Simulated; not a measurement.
# How the atoms sit in BaC₂

BaC₂ in the tetragonal space group I4/mmm, with a = 4.315 Å and c = 7.170 Å. Cell and atoms were relaxed with PBEsol.

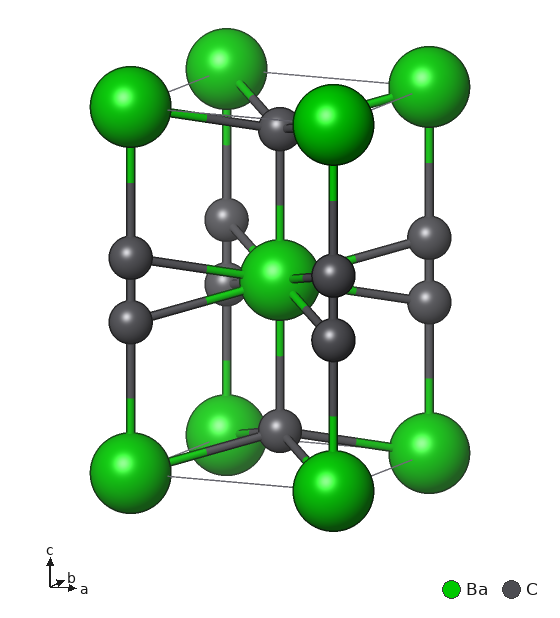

The picture shows more atoms than one cell owns: a corner is shared by eight cells, an edge by four and a face by two. That gives:

| element | place | drawn | share of each | atoms |
| --- | --- | --- | --- | --- |
| Ba | at a corner | 8 | 1/8 | 1 |
| Ba | inside | 1 | 1 | 1 |
| C | on an edge | 8 | 1/4 | 2 |
| C | inside | 2 | 1 | 2 |

So the cell holds 2 Ba and 4 C, which is two formula units of BaC₂.

Its volume is 133.50 Å³ and the atoms in it weigh 322.70 u, so the density is 322.70 × 1.6605 / 133.50 = 4.01 g/cm³.

Whether BaC₂ takes this structure at room conditions isn't tested here.

Measured cost: 9.9 s on 4 threads of Arm Neoverse V2, shared host (cell relaxation, PBEsol, BaC2, 3 atoms, k-mesh 8×8×8, cutoff 420 eV).
